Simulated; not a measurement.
# The crystal structure of Li₂ZnCl₄

Li₂ZnCl₄ (space group Fd3̄m, No. 227); a = 10.231 Å. This is the relaxed structure, by PBEsol.

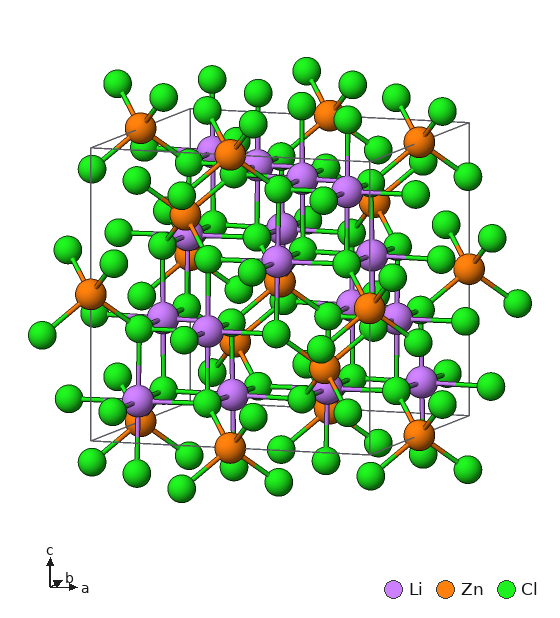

The frame is the conventional cell. Atoms beyond the cell are drawn where they complete the neighbours of those inside.

Around each Li lie six Cl, at the corners of an octahedron, 2.52 Å away. Around each Zn lie four Cl, at the corners of a regular tetrahedron, 2.27 Å away. The LiCl₆ octahedra share edges with one another. No two ZnCl₄ tetrahedra have an atom in common. Each Cl is bound to three Li and one Zn. The bonds link all atoms into one three-dimensional net.

The conventional cell holds 8 formula units in 1071.0 Å³, which makes a density of 2.74 g/cm³. Whether Li₂ZnCl₄ takes this structure at room conditions isn't tested here.

Run time: 7.6 s on 4 threads of Arm Neoverse V2, shared host (cell relaxation, PBEsol, Li2ZnCl4, 14 atoms, k-mesh 5×5×5, cutoff 420 eV).
